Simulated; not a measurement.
**Ru$_{12}$H$_{3}$N: geometry relaxation (part 1 of 3)**

Ru$_{12}$H$_{3}$N (slab, 16 atoms in the cell), computed with DFT PBE+D3(BJ), scalar-relativistic, plane waves, PAW, no spin polarisation.

The structure derives from an entry of the Crystallography Open Database. The input holds or restrains some coordinates. Forces given for the steps count only the free coordinates. Figures and captions count atoms from 1; the log counts them from 0 in places.

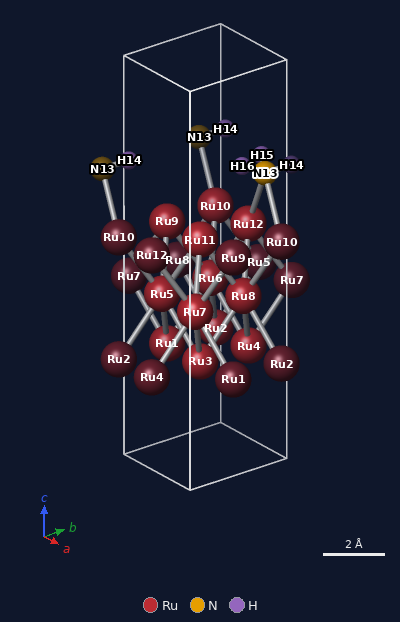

Figure 1. The structure as given in the input (ball-and-stick view of the cell of the calculation, with the vacuum cut short, seen slightly off an axis; neighbours outside the cell are drawn fainter; atoms are numbered from 1 in the order of the input). An atom can appear more than once, as a periodic image.

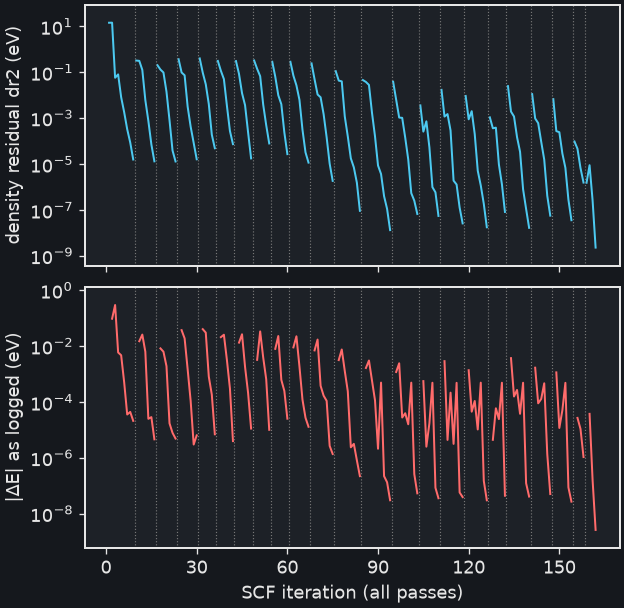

Figure 2. Convergence of the self-consistent field: density residual dr2 and size of the energy change against the SCF iteration. The dotted lines part the SCF passes of the relaxation: geometry steps, rejected trials and re-solves on a re-selected basis. The 23 passes take 4 to 10 iterations each, 162 in all.

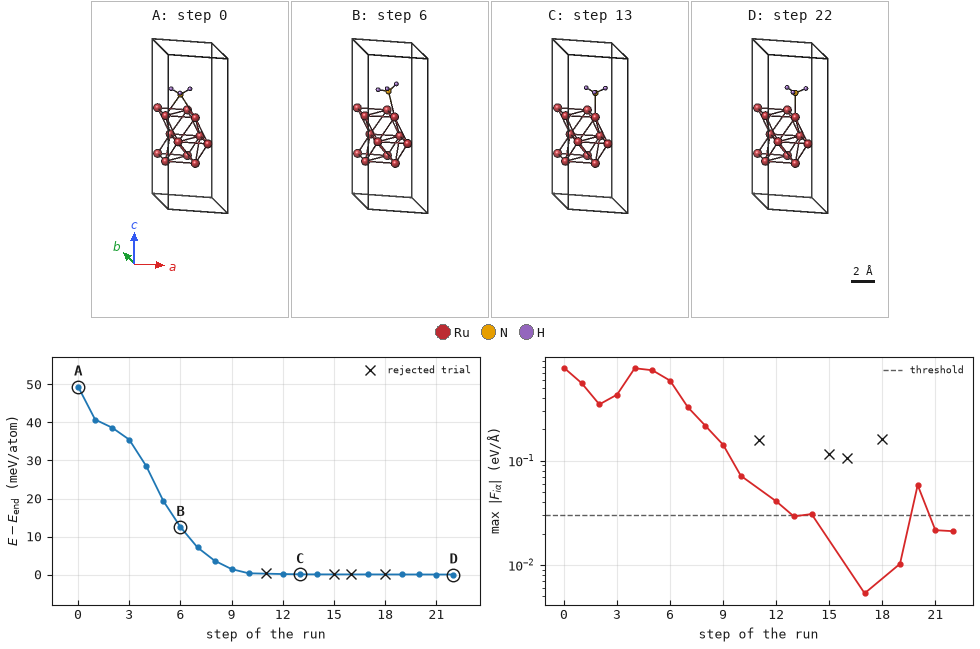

Figure 3. Frames of the restrained relaxation (ball-and-stick view of the cell of the calculation, with the vacuum cut short (origin shifted), seen slightly off an axis) above the curves, on which the letters mark them (the first geometry is step 0 here and step 1 in the log).

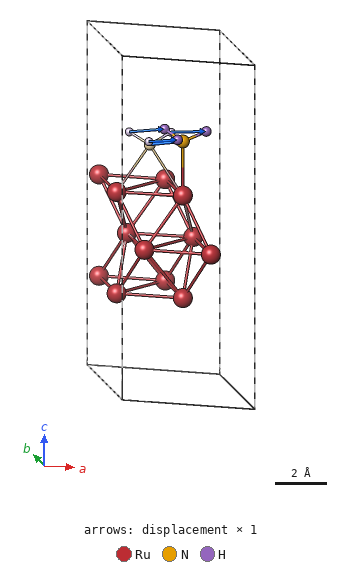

Figure 4. Start (faint) and end (solid) with the displacements as blue arrows, at true length (ball-and-stick view of the cell of the calculation, with the vacuum cut short (origin shifted), seen slightly off an axis). The atom that moves furthest is H14 (1.49 Å). By element the largest moves are H 1.49 Å, N 1.37 Å, Ru 0.04 Å. The cell stays as it was. Among the contacts that change: Ru12–N13 2.429 → 3.514 Å, Ru10–N13 2.429 → 2.205 Å, Ru5–Ru10 2.591 → 2.619 Å, Ru1–Ru7 2.591 → 2.573 Å. Bonds break: Ru12–N13 (2.43 → 3.51 Å). Among the angles that change: Ru10–N13–H15 143.5° → 108.6°, Ru10–N13–H14 86.3° → 108.6°, Ru10–N13–H16 101.3° → 108.6°. After 22 geometry steps the energy has fallen by 49.5 meV per atom. The largest force component goes from 0.78 to 0.021 eV/Å. The line search rejected the trial steps at points 11, 15, 16, 18 (counted from 0) and went back. (Atoms are counted from 1 in the order of the input.)

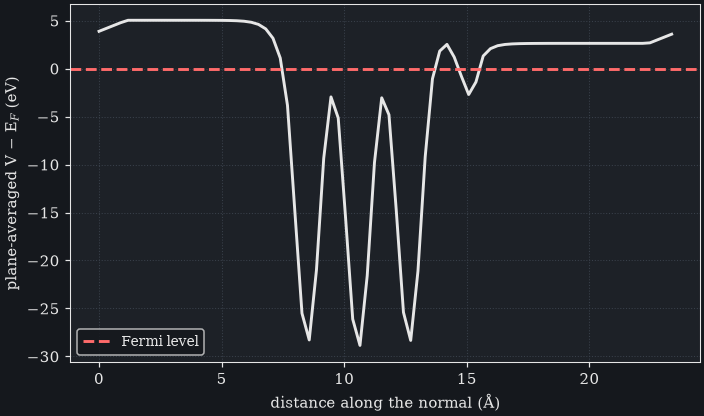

Figure 5. Plane average of the electrostatic potential energy of an electron across the cell, from the Fermi level. The vacuum level lies 2.63 eV above the Fermi level on the upper side and 5.04 eV on the lower.

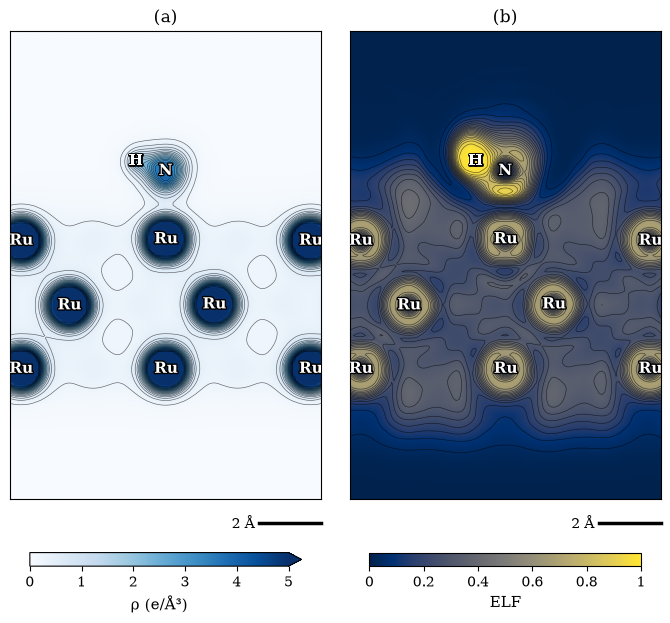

Figure 6. (a) valence electron density; (b) electron localisation function on the (110) plane of the calculation cell, a cut from vacuum to vacuum. The section cuts through Ru, N and H sites. N–H (1.02 Å): ρ at the midpoint is about 2.9 e/Å³; the ELF climbs to about 1 towards the hydrogen, as it does in any bond to H; a covalent bond by its length. Ru–N (2.20 Å): ρ is about 0.55 e/Å³ halfway; the ELF is about 0.20 at the midpoint; a polar contact without a shared pair, in a metal. Ru–Ru (2.57 Å): ρ is about 0.5 e/Å³ halfway; the ELF is about 0.35 at the midpoint; no localised pair between them. Ru–Ru (2.60 Å): ρ is about 0.47 e/Å³ halfway; the ELF is about 0.35 at the midpoint (no shared electron pair). The density dies away to nearly zero in the vacuum. The strong features right at Ru lie inside the PAW spheres (semicore, d or f shells) and say nothing about bonding. Core electrons are frozen (PAW), so the fields are smoothed inside the atomic spheres.

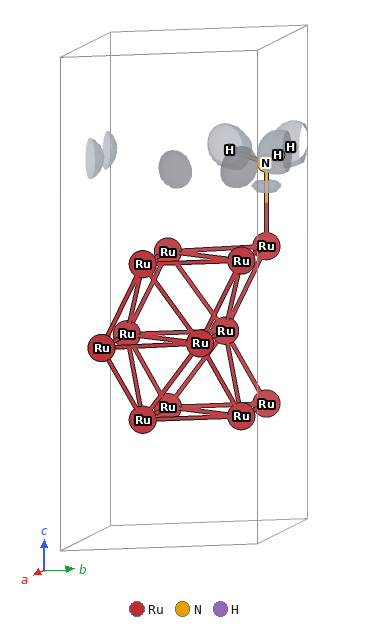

Figure 7. Isosurface of the electron localisation function at 0.85 (grey), seen slightly off an axis. Core shells and regions of very low density are left out. Sticks mark near contacts. Values along the shortest contacts: Ru–N (2.20 Å): the ELF is about 0.20 at the midpoint; a polar contact without a shared pair, in a metal.

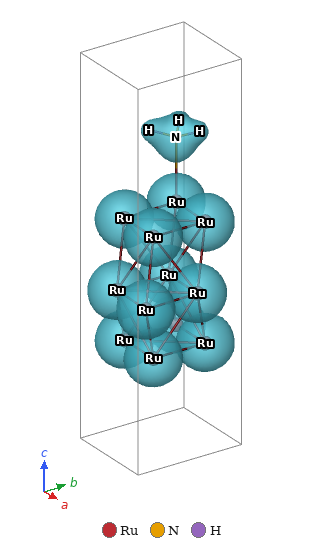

Figure 8. Isosurface of the valence charge density (pseudo) at 0.8 e/Å³ (cyan), seen slightly off an axis. Sticks mark near contacts. At this value the density breaks into separate islands; it holds about 75 % of the electrons treated as valence (semicore included). It is pinched off along the Ru–N (2.20 Å), Ru–Ru (2.57 Å) and Ru–Ru (2.62 Å) contacts. On the grid the lowest density along these lines, outside the cores, is 2.2 e/Å³ (N–H, 1.02 Å), 0.55 e/Å³ (Ru–N, 2.20 Å), 0.5 e/Å³ (Ru–Ru, 2.57 Å) and 0.46 e/Å³ (Ru–Ru, 2.62 Å).

The input and output of the run follow.

**The input**
```yaml
crystal:
  lattice:
    - [5.3951895541, 0.0, 0.0]
    - [-2.697594777, 4.672371212, 0.0]
    - [0.0, 0.0, 23.6479167174]
  atoms:
    - { symbol: Ru, position: [0.1666666667, 0.3333333333, 0.3594396961] }
    - { symbol: Ru, position: [0.1666666667, 0.8333333333, 0.3594396961] }
    - { symbol: Ru, position: [0.6666666667, 0.3333333333, 0.3594396961] }
    - { symbol: Ru, position: [0.6666666667, 0.8333333333, 0.3594396961] }
    - { symbol: Ru, position: [0.3333333333, 0.1666666667, 0.4470081328] }
    - { symbol: Ru, position: [0.3333333333, 0.6666666667, 0.4470081328] }
    - { symbol: Ru, position: [0.8333333333, 0.1666666667, 0.4470081328] }
    - { symbol: Ru, position: [0.8333333333, 0.6666666667, 0.4470081328] }
    - { symbol: Ru, position: [0.1666666667, 0.3333333333, 0.5345767165] }
    - { symbol: Ru, position: [0.1666666667, 0.8333333333, 0.5345767165] }
    - { symbol: Ru, position: [0.6666666667, 0.3333333333, 0.5345767165] }
    - { symbol: Ru, position: [0.6666666667, 0.8333333333, 0.5345767165] }
    - { symbol: "N", position: [0.9166666667, 0.8333333333, 0.6199965031] }
    - { symbol: H, position: [1.1138626825, 0.9714559103, 0.6361543207] }
    - { symbol: H, position: [0.7785440897, 0.8924067722, 0.6361543207] }
    - { symbol: H, position: [0.8575932278, 0.6361373175, 0.6361543207] }
basis:
  ecutwfc: 420
kpoints:
  mp_grid: { grid: [6, 6, 1] }
hamiltonian:
  xc: pbe
  dispersion: d3bj
scf:
  occupations: { method: gaussian, width: 0.1 }
output:
  forces: true
  eigenvalues: true
  write_density: true
  write_potential: true
  elf: true
  volumetric_format: npy
relax:
  adjacent_minimum: "off"
  f_tol: 0.03
  max_steps: 70
  constraints: [{ sites: [0, 1, 2, 3] }]
efield:
  axis: 3
  dipole_correction: true
```

Launched with:
```bash
dft run input.yaml --threads 8 --pin off --max-ram 22528MiB --backend cpu --events-out ev --progress --plain --runs-dir out
```

**What the program printed**
```
Engine: dft, x86_64-unknown-linux-gnu
Pseudopotentials: kind: paw
Pseudopotential: Ru, paw, valence charge 16, recommended cutoff 420 eV (normal), Ru.paw
Pseudopotential: N, paw, valence charge 5, recommended cutoff 420 eV (normal), N.paw
Pseudopotential: H, paw, valence charge 1, recommended cutoff 420 eV (normal), H.paw
Functional definition: PBE
  parameter kappa = 0.804
  parameter beta = 0.06672455060314922
  exchange = pbe_x(kappa = kappa, mu = beta*pi^2/3)
  correlation = pbe_c(beta = beta)
Crystal: 16 atoms, lattice volume = 596.124 Å³
Basis set: ecut = 420 eV, 11569 PW (Γ), exchange–correlation on 80×80×320 points (8 copies of the dense FFT grid, shifted against one another)
Bands: 120, of which v1, the nominal top of the filled ones, is band 100 counted from 1 (99 counted from 0)
Symmetry: 1 space group operations
Space group: P1 (ITA 1), of the structure as read, at distance tolerance 8.4e-5 Å
k-points: 20 of 36 (time reversal used)
Non-local potential: Ru, projectors of the file, l = 0: 3, l = 1: 2, l = 2: 2, l = 3: 1
Non-local potential: N, projectors of the file, l = 0: 2, l = 1: 2, l = 2: 1
Non-local potential: H, projectors of the file, l = 0: 2, l = 1: 1
PAW form: soft (Blöchl's): semilocal exchange-correlation on the pseudo side does not see the compensation charge
PAW one-centre angular grid: Ru, 590 points (default); XC on 64 Gauss nodes
PAW one-centre angular grid: N, 110 points (default); XC on 64 Gauss nodes
PAW one-centre angular grid: H, 110 points (default); XC on 64 Gauss nodes
Initial density: superposition of atomic densities (neutral atoms: chi_scale 0, normalization atom), corrected by the library's trained network
Initial wavefunctions: pseudopotential atomic-orbital guess
Functional: x = pbe(κ = 0.804, μ = 0.2195149727645171), c = pbe(β = 0.06672455060314922)
SCF iter   1: F=—  HF=-70974.646934 eV  |F-HF|=—  |Δ(HF+E_count)|=         —  Δρ=1.42e-2  dr2=1.42e1  ethr=1.77e-3  p=0.435 e·Å  D=1.32e-1 V/Å  ΔV_dip=-3.12 eV  dr2_dipole=4.82e0  V_vac-E_F(+/−)=1.69/4.80 eV  ⟨swp⟩=7.7  Hψ=9928  notcnv=0
efield: sawtooth ramp at fractional position 0.9478 (placed from the atoms, in the widest stretch of the axis that holds none; the zero of the levels goes with the place), width 0.1000; the density the first Hamiltonian is built on has a dipole p = 0.435 e·Å; the dipole correction subtracts the counter field D = 1.32e-1 V/Å, which shifts the + side's vacuum level by -3.12 eV against the − side's; the planar-averaged density in the ramp window peaks in size at 2.1e-5 e/Å³
preconditioner: auto → LDOS  [metal: Δε(μ)=0.004 eV  Ē_g=4.933 eV  σ=0.100 eV  W_gap=0.02  n_scr=94 (ndim 8)  ℏωp=15.5 eV  f_vac=0.630  D(μ)=8.04/eV (n_scr^D=40)  β→1.0]
SCF iter   2: F=—  HF=-70974.549934 eV  |F-HF|=—  |Δ(HF+E_count)|=   9.70e-2  Δρ=1.84e-2  dr2=1.43e1  ethr=1.77e-3  p=0.366 e·Å  D=1.11e-1 V/Å  ΔV_dip=-2.63 eV  dr2_dipole=2.86e0  V_vac-E_F(+/−)=2.35/4.97 eV  ⟨swp⟩=2.2  Hψ=2989  notcnv=0  defer=144
SCF iter   3: F=—  HF=-70974.250246 eV  |F-HF|=—  |Δ(HF+E_count)|=   3.00e-1  Δρ=2.26e-3  dr2=5.73e-2  ethr=1.77e-3  p=0.361 e·Å  D=1.09e-1 V/Å  ΔV_dip=-2.59 eV  dr2_dipole=5.28e-3  V_vac-E_F(+/−)=2.38/4.96 eV  ⟨swp⟩=2.0  Hψ=2850  notcnv=0  defer=138
SCF iter   4: F=—  HF=-70974.244234 eV  |F-HF|=—  |Δ(HF+E_count)|=   6.01e-3  Δρ=2.06e-3  dr2=8.02e-2  ethr=2.86e-5  p=0.353 e·Å  D=1.07e-1 V/Å  ΔV_dip=-2.53 eV  dr2_dipole=7.49e-5  V_vac-E_F(+/−)=2.49/5.02 eV  ⟨swp⟩=3.0  Hψ=4924  notcnv=0  defer=121
SCF iter   5: F=—  HF=-70974.239468 eV  |F-HF|=—  |Δ(HF+E_count)|=   4.77e-3  Δρ=7.97e-4  dr2=8.15e-3  ethr=2.86e-5  p=0.346 e·Å  D=1.05e-1 V/Å  ΔV_dip=-2.49 eV  dr2_dipole=2.78e-4  V_vac-E_F(+/−)=2.54/5.03 eV  ⟨swp⟩=2.0  Hψ=2863  notcnv=0  defer=121
SCF iter   6: F=—  HF=-70974.239980 eV  |F-HF|=—  |Δ(HF+E_count)|=   5.12e-4  Δρ=3.72e-4  dr2=1.81e-3  ethr=4.08e-6  p=0.342 e·Å  D=1.04e-1 V/Å  ΔV_dip=-2.45 eV  dr2_dipole=3.63e-5  V_vac-E_F(+/−)=2.58/5.03 eV  ⟨swp⟩=2.0  Hψ=3248  notcnv=0  defer=122
SCF iter   7: F=—  HF=-70974.240016 eV  |F-HF|=—  |Δ(HF+E_count)|=   3.61e-5  Δρ=1.72e-4  dr2=3.30e-4  ethr=9.03e-7  p=0.339 e·Å  D=1.03e-1 V/Å  ΔV_dip=-2.43 eV  dr2_dipole=8.51e-6  V_vac-E_F(+/−)=2.61/5.04 eV  ⟨swp⟩=2.0  Hψ=3357  notcnv=0  defer=122
SCF iter   8: F=—  HF=-70974.240061 eV  |F-HF|=—  |Δ(HF+E_count)|=   4.46e-5  Δρ=8.81e-5  dr2=8.71e-5  ethr=1.65e-7  p=0.337 e·Å  D=1.02e-1 V/Å  ΔV_dip=-2.42 eV  dr2_dipole=8.29e-6  V_vac-E_F(+/−)=2.62/5.04 eV  ⟨swp⟩=2.1  Hψ=3280  notcnv=0  defer=122
SCF iter   9: F=-70974.240076 eV  HF=-70974.240082 eV  |F-HF|=5.55e-6  |Δ(HF+E_count)|=   2.13e-5  Δρ=3.64e-5  dr2=1.58e-5  ethr=1.12e-8  p=0.336 e·Å  D=1.02e-1 V/Å  ΔV_dip=-2.41 eV  dr2_dipole=1.43e-6  V_vac-E_F(+/−)=2.62/5.03 eV  ⟨swp⟩=23.8  Hψ=25527  notcnv=0
SCF 1 converged in 9 iterations: F = -70974.240076 eV  dr2 = 1.58e-5
  greatest PAW one-centre occupation: 0.998 electrons in one spin orbital (limit 2), on the Ru atom at site 10 (counted from 0), in its partial waves of l = 0
relax step   1: F+E_penalty+E_count = -70974.24007641 eV  Δ(F+E_penalty+E_count) = +0.000e0 eV  max|allowed force component| = 7.785e-1 eV/Å  Δτ_max = 0.0000 Å  (9 SCF iters, dr2 threshold 2.25e-5 eV, accepted)
Initial density: handed on by an earlier stage of this run
Initial wavefunctions: those handed on with the density
iter 1 solved again at ethr=1.58e-4 eV; its pass at ethr=3.10e-3 eV (dr2=3.17e-1 eV) is discarded
```

Time and hardware: the PBE+D3(BJ) relaxation behind this (16 atoms in its input) took 3.9 min on 8 threads of Intel Xeon 6975P-C (Granite Rapids), with a peak memory of 3.4 GiB. The host was shared, and the program was a development build.
